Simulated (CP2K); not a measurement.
# CH3Br (bromomethane): B3LYP/6-31G(d) (spherical functions)

What is the vertical ionisation energy of CH3Br (bromomethane) at B3LYP/6-31G* (spherical functions)? 

The results are computed with CP2K 2026.2.

1 further run of the same task is left out (it didn't finish).

**What was measured.**

From NIST CCCBDB, for the gas: dipole moment 1.81 D.

The runs below are set against these values where they give the same quantity.

## Step 1: The system as given

The species is CH3Br (5 atoms), meant as a singlet with charge 0. SMILES: `CBr`. Geometry: relaxed at PBE0-D4/def2-TZVP.

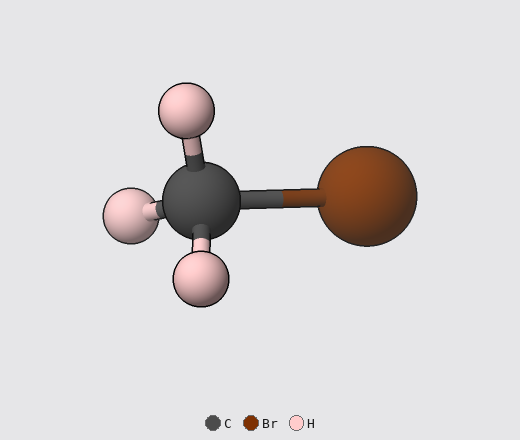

The structure, seen from a chosen angle (carbon dark grey, bromine brown, hydrogen pink).

## Step 2: The energy at B3LYP/6-31G(d) (spherical functions)

File gas.inp:

```
&GLOBAL
    PROJECT gas
    RUN_TYPE ENERGY
    PRINT_LEVEL MEDIUM
&END GLOBAL
&FORCE_EVAL
    METHOD Quickstep
    &DFT
        BASIS_SET_FILE_NAME ./6_31gs.basis
        POTENTIAL_FILE_NAME POTENTIAL
        CHARGE 0
        MULTIPLICITY 1
        ! Quickstep
        &QS
            METHOD GAPW
            EPS_DEFAULT 1.0E-10
        &END QS
        ! plane-wave cutoff in Ry
        &MGRID
            CUTOFF 280
            REL_CUTOFF 50
            NGRIDS 4
        &END MGRID
        ! cluster boundary conditions
        &POISSON
            PERIODIC NONE
            POISSON_SOLVER MULTIPOLE
        &END POISSON
        &SCF
            SCF_GUESS ATOMIC
            EPS_SCF 1.0E-07
            MAX_SCF 100
            ADDED_MOS 5
            &DIAGONALIZATION
                ALGORITHM STANDARD
            &END DIAGONALIZATION
            &MIXING
                METHOD DIRECT_P_MIXING
                ALPHA 0.4
            &END MIXING
        &END SCF
        ! exchange and correlation
        &XC
            &XC_FUNCTIONAL
                &HYB_GGA_XC_B3LYP
                &END HYB_GGA_XC_B3LYP
            &END XC_FUNCTIONAL
            ! exact exchange
            &HF
                FRACTION 0.2
                &SCREENING
                    EPS_SCHWARZ 1.0E-10
                    SCREEN_ON_INITIAL_P F
                &END SCREENING
                &INTERACTION_POTENTIAL
                    POTENTIAL_TYPE COULOMB
                &END INTERACTION_POTENTIAL
                &MEMORY
                    MAX_MEMORY 1050
                &END MEMORY
            &END HF
        &END XC
        &PRINT
            &MOMENTS
                PERIODIC F
                REFERENCE COM
                MAX_MOMENT 1
            &END MOMENTS
            &MO ON
                ENERGIES T
                OCCUPATION_NUMBERS T
                NDIGITS 6
                &EACH
                    QS_SCF 0
                &END EACH
                ADD_LAST NUMERIC
            &END MO
            &LOWDIN ON
            &END LOWDIN
            &HIRSHFELD OFF
            &END HIRSHFELD
            &MO_MOLDEN ON
                NDIGITS 8
            &END MO_MOLDEN
        &END PRINT
    &END DFT
    &SUBSYS
        &CELL
            ABC [angstrom] 8.9 9.1 8.8
            PERIODIC NONE
        &END CELL
        &COORD
            UNIT bohr
            C     -0.2008779     0.2335701     0.1670518
            Br     1.8918048    -2.2003971    -1.5745198
            H      0.9760435     1.8400263     0.6638608
            H     -0.9567683    -0.6691520     1.8481521
            H     -1.7102021     0.7959526    -1.1045449
        &END COORD
        &TOPOLOGY
            &CENTER_COORDINATES
            &END CENTER_COORDINATES
        &END TOPOLOGY
        &KIND C
            BASIS_SET 6-31Gs
            POTENTIAL ALL
            LEBEDEV_GRID 194
            RADIAL_GRID 100
        &END KIND
        &KIND Br
            BASIS_SET 6-31Gs
            POTENTIAL ALL
            LEBEDEV_GRID 194
            RADIAL_GRID 100
        &END KIND
        &KIND H
            BASIS_SET 6-31Gs
            POTENTIAL ALL
            LEBEDEV_GRID 194
            RADIAL_GRID 100
        &END KIND
    &END SUBSYS
&END FORCE_EVAL
```

Started as:

```
$ OMP_NUM_THREADS=1 cp2k.psmp -i gas.inp > gas.out 2>&1
```

The program printed:

```text
CP2K| version string:                                       CP2K version 2026.2
[...]
 GLOBAL| Method name                                                        CP2K
[...]
 GLOBAL| Run type                                                         ENERGY
[...]
 DFT| Spin restricted Kohn-Sham (RKS) calculation                            RKS
 DFT| Multiplicity                                                             1
[...]
 DFT| Charge                                                                   0
[...]
 FUNCTIONAL| HYB_GGA_XC_B3LYP:
[...]
 QS| Method:                                                                GAPW
[...]
 QS| Density cutoff [a.u.]:                                                140.0
[...]
 QS| Relative density cutoff [a.u.]:                                        25.0
[...]
                             - Atoms:                                          5
[...]
                             - Spherical basis functions:                     52
[...]
 Number of electrons:                                                         44
[...]
     1 P_Mix/Diag. 0.40E+00    4.7     0.44233359     -2613.9205184166 -2.61E+03
[...]
    14 DIIS/Diag.  0.10E-07    1.2     0.00000001     -2613.7862821856  1.36E-12
  *** SCF run converged in    14 steps ***
[...]
  Overlap energy of the core charge distribution:               0.00000303582561
  Self energy of the core charge distribution:               -724.47640834166100
  Core Hamiltonian energy:                                  -2080.57834611142471
  Hartree energy:                                             111.54567603512126
  Exchange-correlation energy:                                -10.88800092504046
  Hartree-Fock Exchange energy:                               -19.15950633621319
[...]
                     Mulliken Population Analysis
 #  Atom  Element  Kind  Atomic population                           Net charge
       1     C        1          6.507121                             -0.507121
       2     Br       2         35.100206                             -0.100206
       3     H        3          0.797626                              0.202374
       4     H        3          0.797324                              0.202676
       5     H        3          0.797722                              0.202278
 # Total charge                             44.000000                  0.000000
[...]
  Dipole moment [Debye]
    X= -0.1178716E+01 Y=  0.1368752E+01 Z=  0.9826620E+00  Total=      2.0563265
 ENERGY| Total FORCE_EVAL ( QS ) energy [hartree]          -2613.786282185646087
[...]
```

Run time: 21 s. Hardware: 1 thread of Arm Neoverse V1, shared host; peak memory 0.45 GiB.

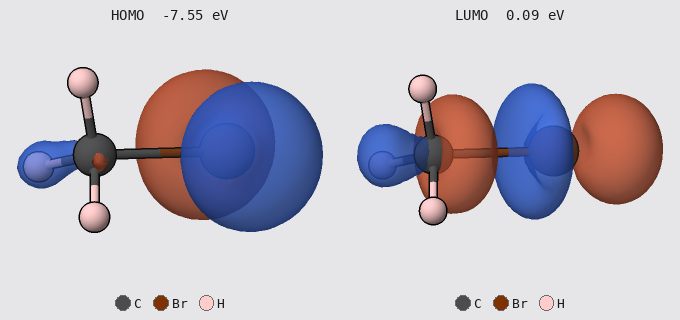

Frontier orbitals of this run, surfaces at ±0.2 Å^-3/2.

## Step 3: The doublet cation

File molecule.xyz:

```xyz
5

C     -0.106300     0.123600     0.088400
Br     1.001100    -1.164400    -0.833200
H      0.516500     0.973700     0.351300
H     -0.506300    -0.354100     0.978000
H     -0.905000     0.421200    -0.584500
```

File qs.inp:

```
&FORCE_EVAL
    METHOD QS
    &DFT
        BASIS_SET_FILE_NAME ./6_31gs.basis
        POTENTIAL_FILE_NAME POTENTIAL
        CHARGE 1
        MULTIPLICITY 2
        UKS T
        &QS
            METHOD GAPW
            EPS_DEFAULT 1.0E-10
        &END QS
        &MGRID
            CUTOFF 280
            REL_CUTOFF 50
            NGRIDS 4
        &END MGRID
        &POISSON
            PERIODIC NONE
            POISSON_SOLVER MULTIPOLE
        &END POISSON
        &SCF
            SCF_GUESS ATOMIC
            EPS_SCF 1.0E-06
            MAX_SCF 30
            &OT
                MINIMIZER DIIS
                PRECONDITIONER FULL_ALL
            &END OT
            &OUTER_SCF
                EPS_SCF 1.0E-06
                MAX_SCF 5
            &END OUTER_SCF
        &END SCF
        &XC
            &XC_FUNCTIONAL
                &HYB_GGA_XC_B3LYP
                &END HYB_GGA_XC_B3LYP
            &END XC_FUNCTIONAL
            &HF
                FRACTION 0.2
                &SCREENING
                    EPS_SCHWARZ 1.0E-10
                &END SCREENING
                &MEMORY
                    MAX_MEMORY 1050
                &END MEMORY
            &END HF
        &END XC
        &PRINT
            &MOMENTS
                PERIODIC F
                REFERENCE COM
                MAX_MOMENT 1
            &END MOMENTS
            &MO_CUBES
                NLUMO 1
                NHOMO -1
                WRITE_CUBE F
            &END MO_CUBES
            &LOWDIN ON
            &END LOWDIN
            &HIRSHFELD OFF
            &END HIRSHFELD
        &END PRINT
    &END DFT
    &SUBSYS
        &CELL
            ABC 8.9 9.1 8.8
            PERIODIC NONE
        &END CELL
        &TOPOLOGY
            COORD_FILE_NAME molecule.xyz
            COORD_FILE_FORMAT XYZ
            &CENTER_COORDINATES
            &END CENTER_COORDINATES
        &END TOPOLOGY
        &KIND C
            BASIS_SET 6-31Gs
            POTENTIAL ALL
            LEBEDEV_GRID 194
            RADIAL_GRID 100
        &END KIND
        &KIND Br
            BASIS_SET 6-31Gs
            POTENTIAL ALL
            LEBEDEV_GRID 194
            RADIAL_GRID 100
        &END KIND
        &KIND H
            BASIS_SET 6-31Gs
            POTENTIAL ALL
            LEBEDEV_GRID 194
            RADIAL_GRID 100
        &END KIND
    &END SUBSYS
&END FORCE_EVAL

&GLOBAL
    PROJECT_NAME qs
    RUN_TYPE ENERGY
    PRINT_LEVEL MEDIUM
&END GLOBAL
```

Started as:

```
$ OMP_NUM_THREADS=1 cp2k.psmp -i qs.inp -o qs.out
```

The program printed:

```text
CP2K| version string:                                       CP2K version 2026.2
[...]
 GLOBAL| Method name                                                        CP2K
[...]
 GLOBAL| Run type                                                         ENERGY
[...]
 DFT| Spin unrestricted (spin-polarized) Kohn-Sham calculation               UKS
 DFT| Multiplicity                                                             2
[...]
 DFT| Charge                                                                   1
[...]
 FUNCTIONAL| HYB_GGA_XC_B3LYP:
[...]
 QS| Method:                                                                GAPW
[...]
 QS| Density cutoff [a.u.]:                                                140.0
[...]
 QS| Relative density cutoff [a.u.]:                                        25.0
[...]
                             - Atoms:                                          5
[...]
                             - Spherical basis functions:                     52
[...]
 Number of electrons:                                                         22
[...]
     1 OT DIIS     0.15E+00    5.6     0.34066358     -2546.4360007607 -2.55E+03
[...]
    15 OT DIIS     0.15E+00    2.1     0.00000077     -2613.3965758853  5.29E-09
  *** SCF run converged in    15 steps ***
[...]
  Overlap energy of the core charge distribution:               0.00000303582328
  Self energy of the core charge distribution:               -724.47640834166100
  Core Hamiltonian energy:                                  -2080.85121814244121
  Hartree energy:                                             111.90741225159410
  Exchange-correlation energy:                                -10.63286521436533
  Hartree-Fock Exchange energy:                               -19.10006700973182
[...]
                     Mulliken Population Analysis
 #  Atom  Element  Kind  Atomic population (alpha,beta) Net charge  Spin moment
       1     C        1         3.286757     3.290316    -0.577073    -0.003559
       2     Br       2        17.635620    16.710430     0.653950     0.925190
       3     H        3         0.362888     0.323394     0.313718     0.039493
       4     H        3         0.350121     0.351014     0.298865    -0.000893
       5     H        3         0.364614     0.324845     0.310540     0.039769
 # Total charge and spin       22.000000    21.000000     1.000000     1.000000
[...]
  Dipole moment [Debye]
    X= -0.1650417E+01 Y=  0.2007519E+01 Z=  0.1340982E+01  Total=      2.9244208
[...]
 HOMO - LUMO gap [eV] :    1.892622
 ENERGY| Total FORCE_EVAL ( QS ) energy [hartree]          -2613.396575885300535
[...]
```

Run time: 99 s. Hardware: 1 thread of Arm Neoverse V1, shared host; peak memory 0.54 GiB.

## Step 4: What came out

At B3LYP/6-31G* (spherical functions):

| quantity | value |
| --- | --- |
| singlet CH3Br: total energy | -2613.78628 Eh |
| singlet CH3Br: dipole moment | 2.06 D |
| singlet CH3Br: HOMO energy | -7.55 eV |
| singlet CH3Br: LUMO energy | 0.09 eV |
| singlet CH3Br: HOMO–LUMO gap | 7.64 eV |
| doublet cation: total energy | -2613.39658 Eh |
| doublet cation: HOMO energy (highest over α and β) | -15.54 eV |
| doublet cation: LUMO energy (lowest over α and β) | -13.64 eV |
| doublet cation: ⟨S²⟩ | 0.752 |
| vertical ionisation energy (to the doublet cation) | 10.604 eV |

**Reading.** The vertical ionisation energy comes to 10.60 eV (245 kcal/mol). −ε(HOMO) before ionisation, 7.55 eV, is 3.05 eV below this ionisation energy. At B3LYP/6-31G*: Experiment gives 1.81 D for the dipole moment (NIST CCCBDB), so the computed value is 0.25 D (14 %) too high.
